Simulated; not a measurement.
# Which line is the isotropic one? ¹³C in Li₃FeCPO₇

Li₃FeCPO₇, monoclinic, space group P2₁/m (No. 11). Its Fe ions each carry a spin of 2, and some of their spin density reaches the other nuclei. That density was computed with PBEsol (U = 4 eV on Fe), relaxed atoms and all moments parallel, and scaled down to the polarisation that a field gives above the ordering temperature, as S(S + 1)/(T − θ), with θ set to zero, which leaves the size of the shifts rough. The spread of the sidebands comes from the dipole fields of the ions. The spectra are drawn for 9.4 T (100.7 MHz) and 330 K, with lines of a set width; real ones are often much broader and then run together.

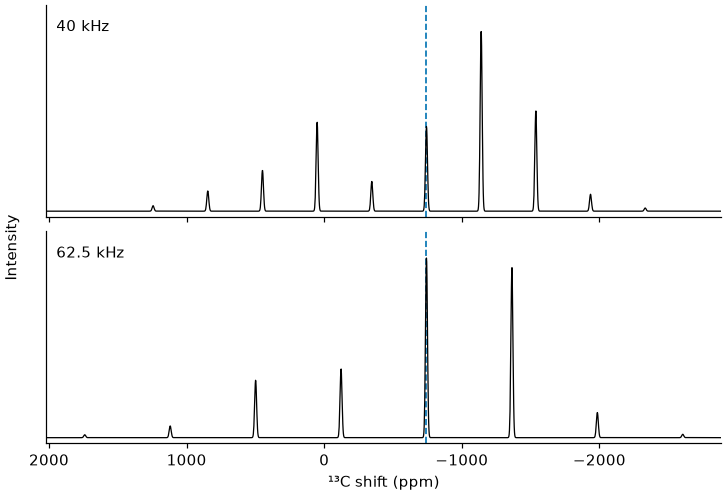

The isotropic line stands at −743 ppm (dashed) in both spectra. All others are sidebands, 397 ppm apart at 40 kHz and 621 ppm at 62.5 kHz, so they move when the rate changes and give themselves away. At 40 kHz a sideband is even stronger than the isotropic line. Orbital shifts and those from an anisotropic g aren't included. The moment is taken as spin alone, though Fe in this state can carry an orbital part. Whether Li₃FeCPO₇ takes this structure at room conditions isn't tested here.

Run time: 39 s on 4 threads of Intel Xeon Platinum 8488C (Sapphire Rapids), shared host (SCF and fields at the nuclei, PBEsol+U, spin-polarised, Li3FePCO7, 26 atoms, k-mesh 5×4×3, cutoff 420 eV).
